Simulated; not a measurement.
The site moment computed for Cs2MnCl4, space group I4/mmm.

Method: PBE with U = 4 eV on Mn d; plane-wave spin-polarised DFT, collinear, PAW, self-consistent single point; PAW set soft_1. Settings: cutoff 420 eV, 6×3×6 k-mesh, Fermi-Dirac occupations, smearing width 0.05 eV, search for lower states off, initial order antiferro q=(0,1/2,0) +-, supercell matrix ([1, 0, 0], [0, 2, 0], [0, 0, 1]), start orbitals matrices of the lowest run so far, PAW set soft 1, starting moments on Mn, summing to 0 μB. Functional: PBE with U = 4 eV on Mn d. The state is antiferromagnetic and need not be the lowest. The cell is a computed entry of a database, at its computed volume; whether it is the phase that this substance takes at low temperature was not checked, so the results belong to this structure alone. The program's own search for lower states was off in the run that this rests on.

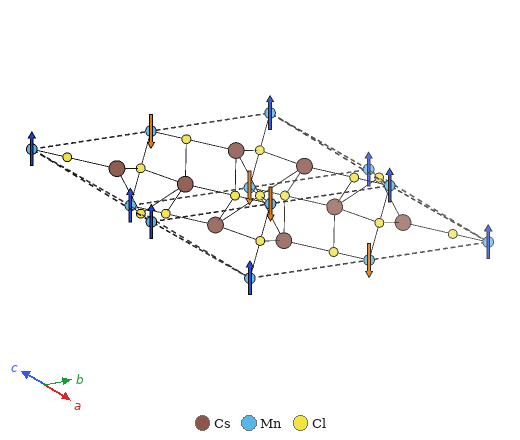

Site moment as arrows, the longest 4.48 μB. Up and down stand for the sign. Arrows give size and sign along the axis of quantisation, drawn up and down the page. The two directions have two colours. Some periodic images of atoms are drawn too.

**Question.** What are the main numbers here, and why do they look so?

Of the site moment by atom, the largest in size is 4.48 μB, on Mn5. Opposed moments of equal size cancel, so the cell has no net moment. Symmetry leaves 5 kinds of site among the 14 atoms, and equivalent atoms carry values of equal size.

The run (SCF, PBE+U, spin-polarised, Cs2MnCl4, 14 atoms, k-mesh 6×3×6, cutoff 420 eV) took 15 s on 8 threads of Arm Neoverse V2, shared host.

[Hosts, paths, dates, database ids (printed as entryN), source tags and the programs' standing remarks are cut or masked in the printed files.]

[Where a cell is said to come from a database of computed structures, the database is the Materials Project.]
